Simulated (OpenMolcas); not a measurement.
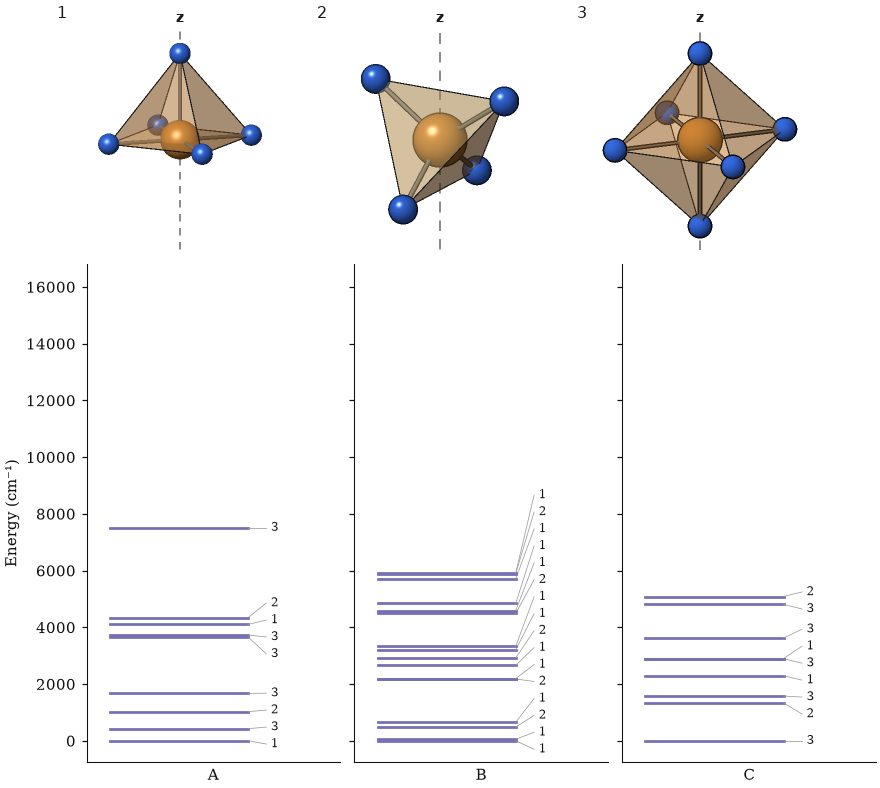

Cu³⁺ (3d⁸) among point charges in three arrangements (top) and its lowest levels in each (bottom, numbers are degeneracies). The calculation used state-averaged SS-CASPT2, IPEA shift 0.25, imaginary shift 0.1 hartree, closed shells 3s 3p correlated, active space 8 electrons in the shell 3d, basis ANO-RCC-VDZP, DKH2 scalar Hamiltonian, spin-orbit coupling by RASSI with atomic mean-field integrals (OpenMolcas).

(1) 5 point charges of −1.5 e at 1.89 Å, arranged as: square pyramid (C4v), axial distortion 1.18
(2) 4 point charges of −2.5 e at 1.64 Å, arranged as: tetrahedron (Td)
(3) 6 point charges of −1.1 e at 1.98 Å, arranged as: octahedron (Oh)

> Match the level schemes to the arrangements.

A is (2). The ground level is A₁, non-degenerate, 100 % from states of spin multiplicity 3. The next level lies at 426 cm⁻¹ (T₁). B is (1). The ground level is non-degenerate, 100 % from states of spin multiplicity 3. The next level lies at 53 cm⁻¹. C is (3). The ground level is T₂, 3-fold degenerate, 100 % from states of spin multiplicity 3. The next level lies at 1,330 cm⁻¹ (E).

Known limits: point charges lack covalency, field too small at true ligand charges.

Cost: 3 timed runs behind this took 1.2 to 1.9 s of wall time each, on one thread (processor not recorded).
